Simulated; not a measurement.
# Run report: Si₉O₁₇ (charge +2), single-point calculation

System: Si₉O₁₇ (defect cell, 26 atoms in the cell, total charge +2).
Method: DFT, PBE, plane waves, PAW, no spin polarisation.

The structure derives from a Materials Project entry.

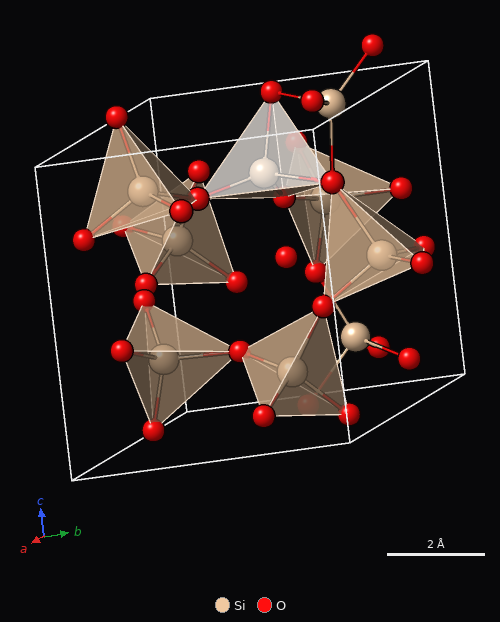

Figure 1. The structure as given in the input (polyhedral view of the cell of the calculation, seen slightly off an axis; polyhedra are completed across the faces of the cell). An atom can appear more than once, as a periodic image.

## The input
```yaml
crystal:
  lattice:
    - [5.0184321386, 0.0, -5.5095000335]
    - [-2.5092160693, -4.3460897192, -5.5095000335]
    - [-2.5092160693, 4.3460897192, -5.5095000335]
  atoms:
    - { symbol: Si, position: [0.0512097506, 0.0598921292, 0.5502282865] }
    - { symbol: Si, position: [0.7282657783, 0.7073179717, 0.2025852856] }
    - { symbol: Si, position: [0.4547112266, 0.5707679096, 0.793180555] }
    - { symbol: Si, position: [0.5036834994, 0.9745586704, 0.493017377] }
    - { symbol: Si, position: [0.1429748395, 0.6903360736, 0.1872078761] }
    - { symbol: Si, position: [0.8567631527, 0.3094623529, 0.8547632884] }
    - { symbol: Si, position: [0.4296877977, 0.8250908411, 0.9782756154] }
    - { symbol: Si, position: [0.0980116629, 0.6210456224, 0.6257583628] }
    - { symbol: Si, position: [0.7546310716, 0.2688621193, 0.3011965367] }
    - { symbol: O, position: [-0.0043806039, 0.8499575227, 0.6096219482] }
    - { symbol: O, position: [0.6645508308, 0.5035693736, 0.2778084696] }
    - { symbol: O, position: [0.4795655446, 0.8202701937, 0.7387763453] }
    - { symbol: O, position: [0.146099165, 0.5782351318, 0.4087552592] }
    - { symbol: O, position: [0.7984713003, 0.2220490002, 0.0895097281] }
    - { symbol: O, position: [0.6542981989, 0.4120805484, 0.7737513134] }
    - { symbol: O, position: [0.2876879528, 0.0331420958, 0.4648764584] }
    - { symbol: O, position: [0.9632046895, 0.6896836837, 0.1145231838] }
    - { symbol: O, position: [0.592702057, 0.1534609646, 0.465283829] }
    - { symbol: O, position: [0.2123709784, 0.9020192128, 0.1071502213] }
    - { symbol: O, position: [0.9666113288, 0.4850229129, 0.7941412533] }
    - { symbol: O, position: [0.9858007758, 0.1364435079, 0.7481044062] }
    - { symbol: O, position: [0.6545071576, 0.8120056204, 0.3822642433] }
    - { symbol: O, position: [0.3684117702, 0.5931030939, 0.0305280766] }
    - { symbol: O, position: [0.9506780079, 0.209067232, 0.3781246967] }
    - { symbol: O, position: [0.6157056837, 0.8411452805, 0.0255957301] }
    - { symbol: O, position: [0.3081152009, 0.5668311357, 0.6841557935] }
  host:
    lattice:
      - [5.0184321386, 0.0, 0.0]
      - [-2.5092160693, 4.3460897192, 0.0]
      - [0.0, 0.0, 5.5095000335]
    atoms:
      - { symbol: Si, position: [0.0, 0.4764209197, 0.3333333333] }
      - { symbol: Si, position: [0.5235790803, 0.5235790803, 0.0] }
      - { symbol: Si, position: [0.4764209197, 0.0, 0.6666666667] }
      - { symbol: O, position: [0.1583702968, 0.7439649916, 0.5389839618] }
      - { symbol: O, position: [0.5855946947, 0.8416297032, 0.8723172951] }
      - { symbol: O, position: [0.2560350084, 0.4144053053, 0.2056506284] }
      - { symbol: O, position: [0.4144053053, 0.2560350084, 0.7943493716] }
      - { symbol: O, position: [0.8416297032, 0.5855946947, 0.1276827049] }
      - { symbol: O, position: [0.7439649916, 0.1583702968, 0.4610160382] }
total_charge: 2
basis:
  ecutwfc: 420
  xc_grid: 2
kpoints:
  mp_grid: { grid: [2, 2, 2], shift: [0.5, 0.5, 0.5] }
hamiltonian:
  xc: pbe
scf:
  occupations: { method: gaussian, width: 0.01 }
  n_extra_bands: 16
output:
  forces: true
  eigenvalues: true
```

Launched with:
```bash
dft run input.yaml --threads 4 --pin off --max-ram 10240MiB --backend cpu --events-out ev --progress --plain --runs-dir out
```

## The program's output
```
scf.n_extra_bands = 16 over 68 filled bands (N_el = 136.0): the run solves 84 bands
Engine: dft, x86_64-unknown-linux-gnu
Pseudopotentials: kind: paw
Pseudopotential: Si, paw, valence charge 4, recommended cutoff 420 eV (normal), Si.paw
Pseudopotential: O, paw, valence charge 6, recommended cutoff 420 eV (normal), O.paw
Functional definition: PBE
  parameter kappa = 0.804
  parameter beta = 0.06672455060314922
  exchange = pbe_x(kappa = kappa, mu = beta*pi^2/3)
  correlation = pbe_c(beta = beta)
Crystal: 26 atoms, lattice volume = 360.496 Å³
Basis set: ecut = 420 eV, 7069 PW (Γ), exchange–correlation on 100×100×100 points (8 copies of the dense FFT grid, shifted against one another)
Bands: 84, of which v1, the nominal top of the filled ones, is band 68 counted from 1 (67 counted from 0)
Symmetry: 1 space group operations
Space group: P1 (ITA 1), of the structure as read, at distance tolerance 7.1e-5 Å
k-points: 4 of 8 (time reversal used)
Non-local potential: Si, projectors of the file, l = 0: 2, l = 1: 2, l = 2: 2
Non-local potential: O, projectors of the file, l = 0: 2, l = 1: 2, l = 2: 1
PAW form: soft (Blöchl's): semilocal exchange-correlation on the pseudo side does not see the compensation charge
PAW one-centre angular grid: Si, 110 points (default); XC on 64 Gauss nodes
PAW one-centre angular grid: O, 110 points (default); XC on 64 Gauss nodes
Initial density: superposition of atomic densities (neutral atoms scaled as one to the charged cell's electrons: chi_scale 0, normalization atom), corrected by the library's trained network
Initial wavefunctions: pseudopotential atomic-orbital guess
Functional: x = pbe(κ = 0.804, μ = 0.2195149727645171), c = pbe(β = 0.06672455060314922)
SCF iter   1: F=—  HF=-15404.892934 eV  |F-HF|=—  |Δ(HF+E_count)|=         —  Δρ=2.96e-2  dr2=2.89e0  ethr=1.77e-3  ⟨swp⟩=8.0  Hψ=1753  notcnv=0  defer=21
preconditioner: auto → Resta (q_TF=auto, 2.319 Å⁻¹)  ε∞=3.1  [insulator: Δε(μ)=5.624 eV  Ē_g=15.716 eV  σ=0.010 eV  W_gap=1.00  n_scr=76 (ndim 8)  ℏωp=22.8 eV  f_vac=0.157  D(μ)=0.00/eV (n_scr^D=0)  ε∞_Penn≈3.1]
SCF iter   2: F=—  HF=-15404.040903 eV  |F-HF|=—  |Δ(HF+E_count)|=   8.52e-1  Δρ=5.85e-3  dr2=1.75e-1  ethr=1.77e-3  ⟨swp⟩=2.8  Hψ=620  notcnv=0  defer=44
SCF iter   3: F=—  HF=-15404.020975 eV  |F-HF|=—  |Δ(HF+E_count)|=   1.99e-2  Δρ=2.89e-3  dr2=7.07e-2  ethr=1.29e-4  ⟨swp⟩=4.0  Hψ=500  notcnv=0  defer=44
SCF iter   4: F=—  HF=-15404.011228 eV  |F-HF|=—  |Δ(HF+E_count)|=   9.75e-3  Δρ=1.18e-3  dr2=8.60e-3  ethr=5.20e-5  ⟨swp⟩=3.8  Hψ=541  notcnv=0  defer=44
SCF iter   5: F=—  HF=-15404.010894 eV  |F-HF|=—  |Δ(HF+E_count)|=   3.34e-4  Δρ=6.79e-4  dr2=1.66e-3  ethr=6.32e-6  ⟨swp⟩=3.0  Hψ=604  notcnv=0  defer=44
SCF iter   6: F=—  HF=-15404.010772 eV  |F-HF|=—  |Δ(HF+E_count)|=   1.22e-4  Δρ=1.11e-4  dr2=7.95e-5  ethr=1.22e-6  ⟨swp⟩=2.0  Hψ=516  notcnv=0  defer=44
SCF iter   7: F=—  HF=-15404.011198 eV  |F-HF|=—  |Δ(HF+E_count)|=   4.26e-4  Δρ=6.78e-5  dr2=1.49e-5  ethr=5.84e-8  ⟨swp⟩=2.0  Hψ=546  notcnv=0  defer=44
SCF iter   8: F=—  HF=-15404.011193 eV  |F-HF|=—  |Δ(HF+E_count)|=   5.31e-6  Δρ=2.91e-5  dr2=2.88e-6  ethr=1.10e-8  ⟨swp⟩=2.0  Hψ=550  notcnv=0  defer=44
SCF iter   9: F=—  HF=-15404.011192 eV  |F-HF|=—  |Δ(HF+E_count)|=   8.88e-7  Δρ=6.25e-6  dr2=1.75e-7  ethr=2.12e-9  ⟨swp⟩=2.0  Hψ=511  notcnv=0  defer=44
SCF iter  10: F=-15404.011192 eV  HF=-15404.011192 eV  |F-HF|=2.56e-8  |Δ(HF+E_count)|=   2.20e-8  Δρ=4.03e-6  dr2=4.76e-8  ethr=7.35e-11  ⟨swp⟩=16.2  Hψ=1997  notcnv=0
SCF 1 converged in 10 iterations: F = -15404.011192 eV  dr2 = 4.76e-8
  greatest PAW one-centre occupation: 0.869 electrons in one spin orbital (limit 2), on the O atom at site 18 (counted from 0), in its partial waves of l = 0
```

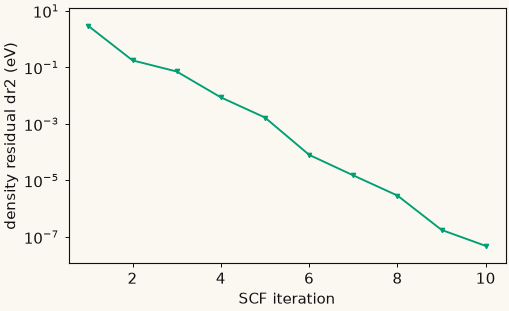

Figure 2. Convergence of the self-consistent field: density residual dr2 against the SCF iteration. The residual falls at every step.

```
SCF converged after 10 iterations
Free energy (F): -15404.011192 eV
Harris-Foulkes:  -15404.011192 eV  (|F-HF|=2.56e-8)
Internal energy: -15404.011192 eV  (E = F + TS)
E sigma→0 (E₀):  -15404.011192 eV
Fermi energy:    4.356464 eV
--- Per-component energies (eV) ---
  E_band       = -715.085340
  E_kinetic    = 3403.917903
  E_local      = -9476.068727  (includes V_loc(G=0)·N_el)
  E_nonlocal   = 1023.960425
  E_hartree    = 3495.729293
  E_xc         = -1743.090692
  E_vxc        = -2011.897708  (∫ρ·V_xc dr)
  E_paw        = -7316.538598  (= ΣΔE_a)
  E_vpaw       = -646.496429  (= ΣTr[D̂ρ^β])
  E_aug_tail   = 0.043492  (compensation charges beyond the density's cutoff)
  E_ewald      = -4791.964288
  E_smearing   = -0.000000  (= −TS)
  E_closure    = -0.000000  (closes the sum)
  E_deformation_potential = 21.906690  (in the stress; not in F)
  Σ components = -15404.011192   (vs F -15404.011192, Δ=0.00e0)
--- Forces (eV/Å), atoms counted from 1 ---
  atom   1  Si    -0.00792928    -0.00364486     0.00039792
  atom   2  Si     0.00396825     0.00639883     0.00848184
  atom   3  Si    -0.00302005     0.01036448     0.00926464
  atom   4  Si     0.00252721    -0.00377659     0.00186154
  atom   5  Si     0.00076416     0.00878682     0.00468450
  atom   6  Si     0.00364687     0.00594978    -0.01057461
  atom   7  Si    -0.00370025     0.00909577     0.00481121
  atom   8  Si     0.01096351    -0.00519995     0.00462361
  atom   9  Si     0.00268506    -0.00314085     0.00009186
  atom  10  O     -0.00332333     0.00044725    -0.00073731
  atom  11  O     -0.00373616    -0.00601092     0.00246499
  atom  12  O     -0.00181095    -0.00216596    -0.00800664
  atom  13  O     -0.00369464     0.00118004    -0.00516142
  atom  14  O     -0.00138926    -0.00117931     0.00013643
  atom  15  O     -0.00386716    -0.00679828     0.00742842
  atom  16  O      0.00145618    -0.00188824    -0.00120596
  atom  17  O      0.00101179    -0.00390681    -0.00361753
  atom  18  O     -0.00272774     0.00155789     0.00026908
  atom  19  O     -0.00078218    -0.00879230     0.00072360
  atom  20  O      0.00105952     0.00200945     0.00218465
  atom  21  O      0.00040460    -0.00056907     0.00484463
  atom  22  O     -0.00272561    -0.00190559    -0.00174223
  atom  23  O      0.00223927     0.00231406    -0.01392851
  atom  24  O     -0.00163936     0.00442015    -0.00107013
  atom  25  O      0.00656684    -0.00301469    -0.00398562
  atom  26  O      0.00306715    -0.00056612    -0.00228058
  max |Σ_I F_I| component: 4.16e-5 eV/Å
--- Band table (eV) ---
  k-point 0: bands = ["-18.9843", "-17.6443", "-17.2316", "-16.9377", "-16.7047", "-16.5384", "-16.3711", "-16.2417", "-16.1674", "-16.0190", "-15.8841", "-15.5843", "-15.4598", "-15.3173", "-15.1746", "-15.0492", "-14.9928", "-7.4548", "-6.8424", "-6.2008", "-5.9176", "-5.7342", "-5.1186", "-4.9344", "-4.7492", "-4.3953", "-4.0798", "-3.8423", "-3.5566", "-3.4627", "-3.3008", "-3.2087", "-3.0581", "-2.9620", "-2.7768", "-2.6127", "-2.3391", "-1.5563", "-1.2816", "-1.2245", "-1.0062", "-0.8862", "-0.8278", "-0.6656", "-0.5585", "-0.4771", "-0.3342", "-0.2541", "-0.1834", "-0.0959", "-0.0091", "0.0625", "0.1808", "0.2196", "0.3384", "0.3965", "0.4393", "0.5905", "0.6907", "0.7870", "0.8917", "0.9874", "1.1541", "1.2960", "1.4552", "1.5035", "1.7517", "1.9277", "6.7852", "8.3120", "9.1401", "9.3487", "9.5454", "9.8522", "10.1823", "10.2963", "10.5115", "10.6941", "10.8173", "11.0404", "11.1301", "11.2390", "11.4955", "11.7041"]
  k-point 1: bands = ["-18.9794", "-17.6992", "-17.1351", "-16.9929", "-16.6662", "-16.5023", "-16.4294", "-16.2920", "-16.1392", "-15.9991", "-15.8878", "-15.5458", "-15.4860", "-15.3010", "-15.1878", "-15.0791", "-14.9831", "-7.2085", "-6.8783", "-6.6461", "-5.9679", "-5.6703", "-5.0463", "-4.8125", "-4.5930", "-4.3563", "-4.1601", "-3.7091", "-3.6628", "-3.4755", "-3.3462", "-3.2040", "-3.0626", "-2.9477", "-2.7703", "-2.6385", "-2.3748", "-1.5587", "-1.3038", "-1.1703", "-1.0476", "-0.8762", "-0.7449", "-0.6808", "-0.6037", "-0.4737", "-0.4084", "-0.3453", "-0.1996", "-0.1602", "-0.0055", "0.0958", "0.1607", "0.2672", "0.3322", "0.4248", "0.5514", "0.6010", "0.7100", "0.7995", "0.8746", "0.9732", "1.1233", "1.3107", "1.4344", "1.5717", "1.7519", "1.8899", "7.0343", "8.3847", "8.6934", "9.2335", "9.6037", "9.9382", "10.0543", "10.2957", "10.5225", "10.6791", "10.8216", "10.9413", "11.0832", "11.4343", "11.5347", "11.6465"]
  k-point 2: bands = ["-18.9827", "-17.6475", "-17.2223", "-16.9232", "-16.7803", "-16.5403", "-16.3636", "-16.2296", "-16.1482", "-15.9547", "-15.8771", "-15.5883", "-15.4956", "-15.3201", "-15.1589", "-15.0872", "-14.9854", "-7.3511", "-6.8393", "-6.4080", "-5.9758", "-5.6148", "-5.2980", "-4.9501", "-4.4544", "-4.3606", "-4.0645", "-3.8687", "-3.5198", "-3.4740", "-3.3140", "-3.2559", "-3.0843", "-2.9754", "-2.7071", "-2.6180", "-2.3695", "-1.5783", "-1.2696", "-1.2094", "-1.0393", "-0.9139", "-0.7965", "-0.6494", "-0.5634", "-0.4605", "-0.3381", "-0.2886", "-0.2286", "-0.1183", "-0.0118", "0.0817", "0.1444", "0.1939", "0.3118", "0.3685", "0.4808", "0.6479", "0.7249", "0.7929", "0.9109", "1.0057", "1.0969", "1.2891", "1.4572", "1.5558", "1.7674", "1.8961", "7.0173", "8.2795", "9.0127", "9.2268", "9.4683", "9.7978", "10.1070", "10.3170", "10.4902", "10.6567", "10.8273", "10.8661", "11.2639", "11.3907", "11.5510", "11.7345"]
  k-point 3: bands = ["-18.9797", "-17.6945", "-17.1324", "-16.9905", "-16.6608", "-16.5697", "-16.4625", "-16.2539", "-16.0655", "-15.9916", "-15.8720", "-15.5643", "-15.5124", "-15.3142", "-15.2020", "-15.0532", "-14.9871", "-7.2185", "-6.8470", "-6.5442", "-6.1953", "-5.5365", "-5.1773", "-4.7399", "-4.6116", "-4.3001", "-4.1682", "-3.6980", "-3.6376", "-3.5137", "-3.3240", "-3.1972", "-3.0892", "-2.9350", "-2.7823", "-2.6434", "-2.3561", "-1.5423", "-1.3131", "-1.1728", "-1.0816", "-0.9233", "-0.7998", "-0.6143", "-0.5548", "-0.4697", "-0.3863", "-0.2576", "-0.2346", "-0.1146", "-0.0174", "0.0303", "0.1844", "0.2451", "0.3166", "0.3659", "0.4602", "0.6112", "0.7367", "0.8383", "0.9726", "0.9946", "1.0712", "1.2781", "1.4400", "1.5498", "1.7439", "1.9219", "7.0114", "8.3743", "8.7675", "9.3748", "9.5116", "9.8358", "10.1079", "10.2907", "10.3776", "10.5785", "10.7538", "11.0596", "11.1257", "11.3725", "11.5033", "11.7026"]
```

## Results in brief

```tsv
quantity	value
outcome	converged
electrons treated	136
free energy	−15404.0112 eV
Fermi energy	4.356 eV
gap on the k-point mesh	4.86 eV
largest force (length of the vector)	0.014 eV/Å
hardware	4 threads of Intel Xeon (Sapphire Rapids), 32 GiB of memory available, shared host
wall time	3 s (CPU time 11 s)
peak memory	0.86 GiB
```

## Remarks

Settings chosen away from the usual ones: scf.n_extra_bands set to 16. The cell is charged and computed with a neutralising background, so its energy and pressure depend on the cell and aren't those of a real crystal.
